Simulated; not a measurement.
# Geometry relaxation, with input and output: HBr

- system: HBr (2 atoms in the cell)
- method: DFT PBE, scalar-relativistic, plane waves, PAW, no spin polarisation

The structure derives from an entry of the Crystallography Open Database. Figures and captions count atoms from 1; the log counts them from 0 in places.

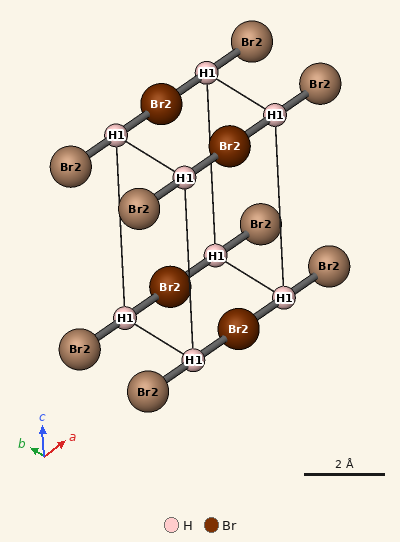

**Figure 1.** The starting structure (ball-and-stick view of the reduced cell, seen slightly off an axis; neighbours outside the cell are drawn fainter; atoms are numbered from 1 in the order of the input).

### Input
```yaml
crystal:
  lattice:
    - [0.0, 4.3340199063, 4.3405881021]
    - [1.6804369916, 0.0, 4.3405881021]
    - [1.6804369916, 4.3340199063, 0.0]
  atoms:
    - { symbol: H, position: [0.0, 0.0, 0.0] }
    - { symbol: Br, position: [0.5, 0.5, 0.5] }
basis:
  ecutwfc: 420
  ecutrho_ratio: 4
kpoints:
  mp_grid: { grid: [12, 12, 12] }
hamiltonian:
  xc: pbe
scf:
  occupations: { method: gaussian, width: 0.05 }
output:
  forces: true
  stress: true
  eigenvalues: true
relax:
  f_tol: 0.01
  max_steps: 30
  cell: { stress_tol: 0.04 }
```

Run as:
```bash
dft run input.yaml --threads 8 --pin off --max-ram 15360MiB --backend cpu --events-out ev --progress --plain --runs-dir out
```

### The program's output
```
Engine: dft, aarch64-unknown-linux-gnu
Pseudopotentials: kind: paw
Pseudopotential: H, paw, valence charge 1, recommended cutoff 420 eV (normal), H.paw
Pseudopotential: Br, paw, valence charge 7, recommended cutoff 420 eV (normal), Br.paw
Functional definition: PBE
  parameter kappa = 0.804
  parameter beta = 0.06672455060314922
  exchange = pbe_x(kappa = kappa, mu = beta*pi^2/3)
  correlation = pbe_c(beta = beta)
Crystal: 2 atoms, lattice volume = 63.225 Å³
Basis set: ecut = 420 eV, 1253 PW (Γ), exchange–correlation on 90×64×64 points (8 copies of the dense FFT grid, shifted against one another)
Bands: 8, of which v1, the nominal top of the filled ones, is band 4 counted from 1 (3 counted from 0)
Symmetry: 8 space group operations
Space group: Fmmm (ITA 69), of the structure as read, at distance tolerance 4.0e-5 Å
k-points: 280 of 1728
Non-local potential: H, projectors of the file, l = 0: 2, l = 1: 1
Non-local potential: Br, projectors of the file, l = 0: 2, l = 1: 2, l = 2: 2
PAW form: soft (Blöchl's): semilocal exchange-correlation on the pseudo side does not see the compensation charge
PAW one-centre angular grid: H, 110 points (default); XC on 64 Gauss nodes
PAW one-centre angular grid: Br, 110 points (default); XC on 64 Gauss nodes
Initial density: superposition of atomic densities (neutral atoms: chi_scale 0, normalization atom), corrected by the library's trained network
Initial wavefunctions: pseudopotential atomic-orbital guess
Functional: x = pbe(κ = 0.804, μ = 0.2195149727645171), c = pbe(β = 0.06672455060314922)
SCF iter   1: F=—  HF=-2798.940591 eV  |F-HF|=—  |Δ(HF+E_count)|=         —  Δρ=4.07e-3  dr2=7.45e-3  ethr=1.77e-3  ⟨swp⟩=8.1  Hψ=20285  notcnv=0
preconditioner: auto → none  [insulator: Δε(μ)=1.616 eV  Ē_g=13.508 eV  σ=0.050 eV  W_gap=1.00  n_scr=4 (ndim 8)  ℏωp=13.2 eV  f_vac=0.233  D(μ)=0.00/eV (n_scr^D=0)  ε∞_Penn≈2.0]
SCF iter   2: F=—  HF=-2798.939304 eV  |F-HF|=—  |Δ(HF+E_count)|=   1.29e-3  Δρ=1.41e-3  dr2=6.68e-4  ethr=9.31e-5  ⟨swp⟩=2.2  Hψ=5636  notcnv=0
SCF iter   3: F=—  HF=-2798.939269 eV  |F-HF|=—  |Δ(HF+E_count)|=   3.42e-5  Δρ=3.39e-4  dr2=4.06e-5  ethr=8.35e-6  ⟨swp⟩=1.6  Hψ=2628  notcnv=0
SCF iter   4: F=—  HF=-2798.939281 eV  |F-HF|=—  |Δ(HF+E_count)|=   1.14e-5  Δρ=3.87e-5  dr2=2.94e-7  ethr=5.08e-7  ⟨swp⟩=2.4  Hψ=3138  notcnv=0
iter 5 did not close the SCF: its close was put off for the readings that it lacked (scf_convergence_deferred on its scf_iter line)
SCF iter   5: F=-2798.939282 eV  HF=-2798.939282 eV  |F-HF|=5.46e-8  |Δ(HF+E_count)|=   7.64e-7  Δρ=9.43e-6  dr2=1.65e-8  ethr=3.68e-9  ⟨swp⟩=2.6  Hψ=3543  notcnv=0
SCF iter   6: F=-2798.939282 eV  HF=-2798.939282 eV  |F-HF|=3.64e-11  |Δ(HF+E_count)|=   5.81e-8  Δρ=4.79e-7  dr2=7.21e-11  ethr=2.06e-10  ⟨swp⟩=3.5  Hψ=10182  notcnv=0
SCF 1 converged in 6 iterations: F = -2798.939282 eV  dr2 = 7.21e-11
  greatest PAW one-centre occupation: 0.910 electrons in one spin orbital (limit 2), on the Br atom at site 1 (counted from 0), in its partial waves of l = 0
relax step   1: F+E_penalty+E_count = -2798.93928173 eV  Δ(F+E_penalty+E_count) = +0.000e0 eV  max|allowed force component| = 7.889e-31 eV/Å  Δτ_max = 0.0000 Å  P = -0.013 GPa  Ω = 63.225 Å³  (6 SCF iters, dr2 threshold 1.00e-7 eV, accepted)
Crystal: 2 atoms, lattice volume = 63.230 Å³
Initial density: handed on by an earlier stage of this run
Initial wavefunctions: those handed on with the density
iter 1 solved again at ethr=2.76e-9 eV; its pass at ethr=3.10e-3 eV (dr2=2.21e-7 eV) is discarded
SCF iter   1: F=—  HF=-2798.939285 eV  |F-HF|=—  |Δ(HF+E_count)|=         —  Δρ=2.48e-5  dr2=3.59e-7  ethr=2.76e-9  ⟨swp⟩=3.3  Hψ=23045  notcnv=0
preconditioner: auto → none  [insulator: Δε(μ)=1.529 eV  Ē_g=13.498 eV  σ=0.050 eV  W_gap=1.00  n_scr=4 (ndim 8)  ℏωp=13.2 eV  f_vac=0.232  D(μ)=0.00/eV (n_scr^D=0)  ε∞_Penn≈2.0]
SCF iter   2: F=—  HF=-2798.939285 eV  |F-HF|=—  |Δ(HF+E_count)|=   1.19e-7  Δρ=9.20e-6  dr2=3.31e-8  ethr=2.76e-9  ⟨swp⟩=2.7  Hψ=3549  notcnv=0
SCF iter   3: F=-2798.939285 eV  HF=-2798.939285 eV  |F-HF|=3.72e-10  |Δ(HF+E_count)|=   6.03e-9  Δρ=1.48e-6  dr2=5.87e-10  ethr=8.50e-11  ⟨swp⟩=5.8  Hψ=8092  notcnv=0
SCF 2 converged in 3 iterations: F = -2798.939285 eV  dr2 = 5.87e-10
relax step   2: F+E_penalty+E_count = -2798.93928469 eV  Δ(F+E_penalty+E_count) = -2.962e-6 eV  max|allowed force component| = 1.341e-29 eV/Å  Δτ_max = 0.0000 Å  P = +0.002 GPa  Ω = 63.230 Å³  energy of the carried Pulay correction = -1.222e-6 eV  (3 SCF iters, dr2 threshold 6.80e-9 eV, accepted)
Initial wavefunctions: pseudopotential atomic-orbital guess (no wavefunctions were taken with the density)
iter 1 solved again at ethr=2.50e-6 eV; its pass at ethr=3.10e-3 eV (dr2=2.00e-4 eV) is discarded
SCF iter   1: F=—  HF=-2798.939286 eV  |F-HF|=—  |Δ(HF+E_count)|=         —  Δρ=2.69e-6  dr2=2.78e-9  ethr=2.50e-6  ⟨swp⟩=3.3  Hψ=26720  notcnv=0
eigensolver tolerance schedule: the retry pair's looser diagonalisation over-reported the residual by 71929.89 of it (diagonalisation noise at an unbounded share of the residual, at the tolerance the schedule requests for it); recorded, not acted on — ethr = c·dr2/N_el stays at c = 1.0e-1
preconditioner: auto → none  [insulator: Δε(μ)=1.530 eV  Ē_g=13.497 eV  σ=0.050 eV  W_gap=1.00  n_scr=4 (ndim 8)  ℏωp=13.2 eV  f_vac=0.232  D(μ)=0.00/eV (n_scr^D=0)  ε∞_Penn≈2.0]
SCF iter   2: F=—  HF=-2798.939286 eV  |F-HF|=—  |Δ(HF+E_count)|=   4.95e-7  Δρ=1.98e-6  dr2=1.42e-9  ethr=3.47e-11  ⟨swp⟩=4.1  Hψ=5156  notcnv=0
SCF iter   3: F=—  HF=-2798.939286 eV  |F-HF|=—  |Δ(HF+E_count)|=  3.47e-10  Δρ=1.31e-6  dr2=5.39e-10  ethr=1.77e-11  ⟨swp⟩=1.0  Hψ=2240  notcnv=0
SCF iter   4: F=—  HF=-2798.939286 eV  |F-HF|=—  |Δ(HF+E_count)|=  9.37e-11  Δρ=2.50e-7  dr2=3.64e-11  ethr=6.74e-12  ⟨swp⟩=2.6  Hψ=3355  notcnv=0
SCF iter   5: F=—  HF=-2798.939286 eV  |F-HF|=—  |Δ(HF+E_count)|=  2.27e-12  Δρ=2.53e-7  dr2=2.64e-11  ethr=1.00e-12  ⟨swp⟩=7.0  Hψ=11750  notcnv=0
SCF iter   6: F=-2798.939286 eV  HF=-2798.939286 eV  |F-HF|=1.82e-12  |Δ(HF+E_count)|=  1.23e-11  Δρ=1.25e-7  dr2=6.01e-12  ethr=1.00e-12  ⟨swp⟩=5.0  Hψ=9474  notcnv=0
SCF 3 converged in 6 iterations: F = -2798.939286 eV  dr2 = 6.01e-12
relax step   3: F+E_penalty+E_count = -2798.93928603 eV  Δ(F+E_penalty+E_count) = -1.340e-6 eV  max|allowed force component| = 1.341e-29 eV/Å  Δτ_max = 0.0000 Å  P = +0.002 GPa  Ω = 63.230 Å³  stress off target by 7.75e-3 GPa  SCF on the basis re-selected at this cell (its energy is not comparable with the rows above)  (6 SCF iters)
```

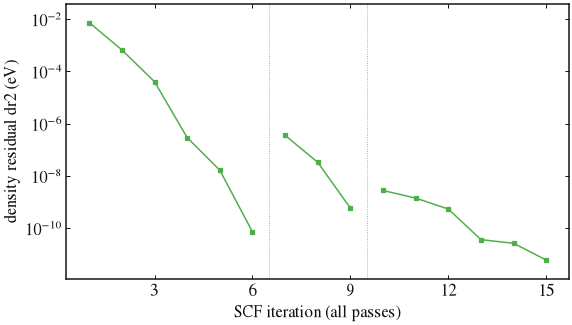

**Figure 2.** Convergence of the self-consistent field: density residual dr2 against the SCF iteration. The dotted lines part the SCF passes of the relaxation: geometry steps, rejected trials and re-solves on a re-selected basis. The passes take 6, 3 and 6 iterations.

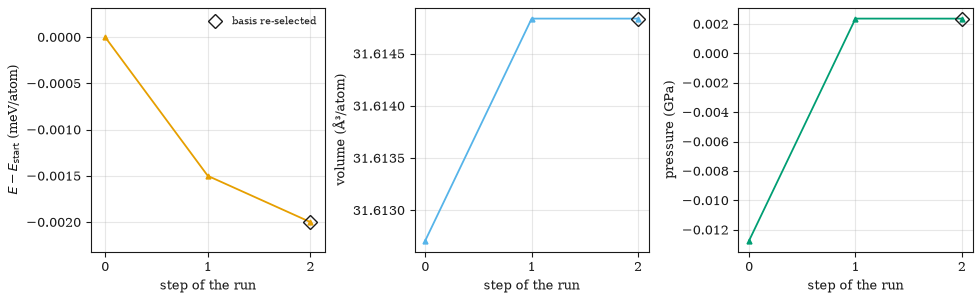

**Figure 3.** Progress of the relaxation, step by step (the first geometry is step 0 here and step 1 in the log). Over 1 geometry step the energy falls by next to nothing (0.0 meV per atom). All forces vanish by symmetry, so only the cell relaxes. The pressure goes from −0.01 to 0.00 GPa. The atoms keep their places relative to the cell (all moves are under 0.005 Å). A last SCF at the same geometry on a re-selected plane-wave basis shifts the energy by next to nothing (0.0 meV per atom).

```
basis re-selected at this cell: Δ(F+E_penalty+E_count) = -1.340e-6 eV, ΔP = -0.000 GPa vs the last step (what re-selecting the basis moved, of the pressure what is left beyond the Pulay correction that the steps carried, after the strain that the cell walked since its last selection, with what the two solves' SCF thresholds leave and, on support functions, any second-order correction that the steps lacked; it is no measure of the basis error at this ecutwfc). This SCF's stress stands 7.75e-3 GPa from its target on what of the cell is left free (relax.cell.stress_tol is 4.00e-2 GPa) and its largest allowed force component is 1.34e-29 eV/Å (relax.f_tol is 1.00e-2 eV/Å): within both
SCF converged after 6 iterations
Free energy (F): -2798.939286 eV
Harris-Foulkes:  -2798.939286 eV  (|F-HF|=1.82e-12)
Internal energy: -2798.939286 eV  (E = F + TS)
E sigma→0 (E₀):  -2798.939286 eV
Fermi energy:    -1.984690 eV
--- Per-component energies (eV) ---
  E_band       = -59.021435
  E_kinetic    = 144.648025
  E_local      = -365.800717  (includes V_loc(G=0)·N_el)
  E_nonlocal   = 71.544697
  E_hartree    = 108.099828
  E_xc         = -272.264540
  E_vxc        = -113.561124  (∫ρ·V_xc dr)
  E_paw        = -2247.011485  (= ΣΔE_a)
  E_vpaw       = -12.051089  (= ΣTr[D̂ρ^β])
  E_aug_tail   = -0.000906  (compensation charges beyond the density's cutoff)
  E_ewald      = -238.154189
  E_smearing   = -0.000000  (= −TS)
  E_closure    = 0.000000  (closes the sum)
  Σ components = -2798.939286   (vs F -2798.939286, Δ=0.00e0)
--- Forces (eV/Å), atoms counted from 1 ---
  atom   1  H      0.00000000     0.00000000     0.00000000
  atom   2  Br     0.00000000     0.00000000    -0.00000000
  max |Σ_I F_I| component: 2.37e-29 eV/Å
--- Stress (GPa, compression-positive) ---
       -0.006428       0.000000      -0.000000
        0.000000       0.007745      -0.000000
       -0.000000      -0.000000       0.005775
  P = ⅓ Tr σ = 0.0024 GPa (0.024 kbar)
--- Band table (eV; the first three rows and the last of 280) ---
  k-point 0: bands = ["-16.7683", "-3.2238", "-3.2201", "-3.0237", "-1.1323", "3.1397", "6.6037", "11.2611"]
  k-point 1: bands = ["-16.7041", "-4.2314", "-3.2023", "-3.1965", "0.2436", "3.2953", "6.7169", "10.4297"]
  k-point 2: bands = ["-16.5184", "-5.8753", "-3.1418", "-3.1264", "2.3710", "3.7622", "7.0024", "9.1358"]
  k-point 279: bands = ["-16.7304", "-3.9572", "-3.1484", "-3.0554", "-1.1755", "5.3475", "6.2929", "8.6892"]
--- Relaxed structure (2 steps of the walk, 2 accepted, 1 SCFs on fresh bases) ---
  F+E_penalty+E_count = -2798.93928603 eV   max|allowed force component| = 1.341e-29 eV/Å   (the final SCF, on the basis selected at the relaxed cell)
  cell:  # Å, volume = 63.2297 Å³
    - [3.352386897785035e-33, 4.334881600198689, 4.341230600518033]
    - [1.6799673476042412, 8.357193890059245e-20, 4.341230600518033]
    - [1.6799673476042412, 4.334881600198689, 8.344547749831731e-20]
  atoms:
    - { symbol: H, position: [2.7773435315613018e-36, -2.7773435315613018e-36, 2.7773435315613018e-36] }
    - { symbol: Br, position: [0.5000000000000001, 0.5000000000000001, 0.4999999999999999] }
```

### Trajectory as extended XYZ (Å, eV, eV/Å), 3 frames, from step=1 to step=3
```
2
Lattice="0.0000 4.3340 4.3406 1.6804 0.0000 4.3406 1.6804 4.3340 0.0000" Properties=species:S:1:pos:R:3:forces:R:3 step=1 energy=-2798.93928 pressure_GPa=-0.01
H     0.0000    0.0000    0.0000    0.0000   0.0000   0.0000
Br    1.6804    4.3340    4.3406    0.0000   0.0000   0.0000
2
Lattice="0.0000 4.3349 4.3412 1.6800 0.0000 4.3412 1.6800 4.3349 0.0000" Properties=species:S:1:pos:R:3:forces:R:3 step=2 energy=-2798.93928 pressure_GPa=0.00
H     0.0000    0.0000    0.0000    0.0000   0.0000   0.0000
Br    1.6800    4.3349    4.3412    0.0000   0.0000   0.0000
2
Lattice="0.0000 4.3349 4.3412 1.6800 0.0000 4.3412 1.6800 4.3349 0.0000" Properties=species:S:1:pos:R:3:forces:R:3 step=3 energy=-2798.93929 pressure_GPa=0.00
H     0.0000    0.0000    0.0000    0.0000   0.0000   0.0000
Br    1.6800    4.3349    4.3412    0.0000   0.0000   0.0000
```

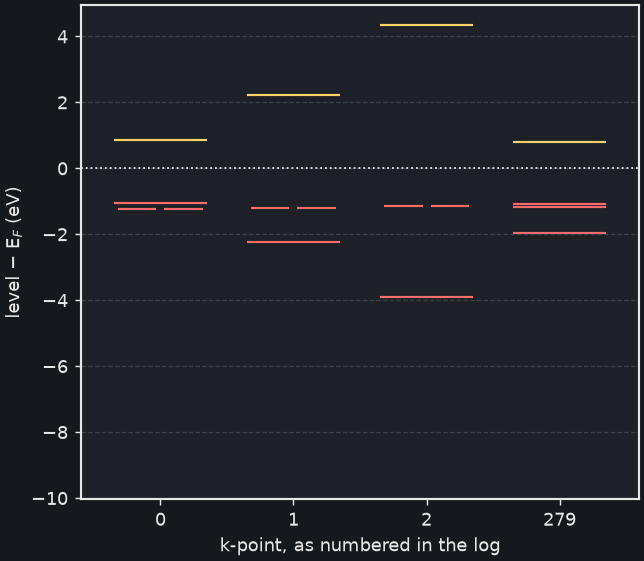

**Figure 4.** Kohn–Sham levels near the Fermi level (dotted) at the few k-points that the log prints; levels within 0.02 eV of each other stand side by side. Among these points the highest filled and lowest empty levels are 1.85 eV apart; the gap on the full mesh, 1.53 eV, has an edge at a point that isn't printed.

### Key numbers

| quantity | value |
| --- | --- |
| outcome | converged |
| space group (tolerance 0.01 Å) | I4/mmm (139) |
| electrons treated | 8 |
| free energy | −2798.9393 eV |
| Fermi energy | −1.985 eV |
| gap on the k-point mesh | 1.53 eV |
| pressure | 0.00 GPa |
| final volume | 63.23 Å³ |
| largest force (length of the vector) at the end | under 0.001 eV/Å |
| final cell | a = 6.135 Å, b = 4.655 Å, c = 4.649 Å, α = 82.51°, β = 48.79°, γ = 48.71° |
| hardware | 8 threads of Arm Neoverse V2, 24 GiB of memory available, shared host |
| wall time | 4.5 s (CPU time 32 s) |
| peak memory | 0.52 GiB |
